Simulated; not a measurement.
# MoS₂: electron bands

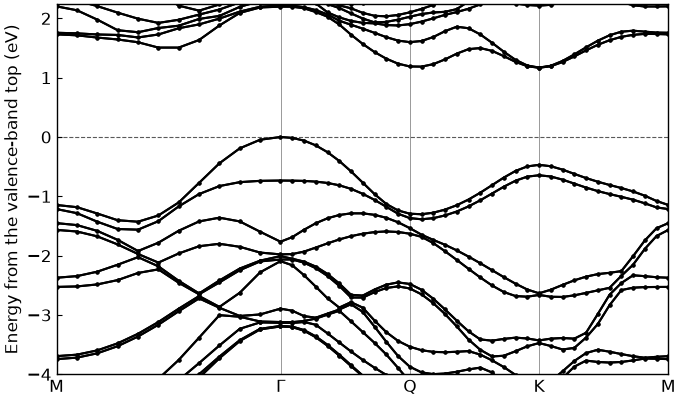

Two layers of MoS₂; a = 3.169 Å in the plane. The bands below were calculated with the PBE functional and spin–orbit coupling (a plane-wave cutoff of 420 eV and 12 × 12 × 1 k-points). Dots are the computed points. Zero is the top of the valence band.

Along this path the valence-band top lies at Γ and the conduction-band bottom at K. That makes an indirect gap of 1.17 eV. Vertical transitions start at 1.64 eV, at K. PBE as a rule gives too small a gap, so the measured one is probably larger.

| point | highest filled (eV) | lowest empty (eV) | difference (eV) |
| --- | --- | --- | --- |
| M | −1.15 | 1.73 | 2.88 |
| Γ | 0.00 | 2.20 | 2.20 |
| Q | −1.29 | 1.19 | 2.48 |
| K | −0.47 | 1.17 | 1.64 |

Measured cost: 39 s on 4 threads of Arm Neoverse V2, shared host (SCF, fields at the nuclei and bands, PBE+D3(BJ), spin-orbit, MoS2, 6 atoms, k-mesh 12×12×1, cutoff 420 eV).
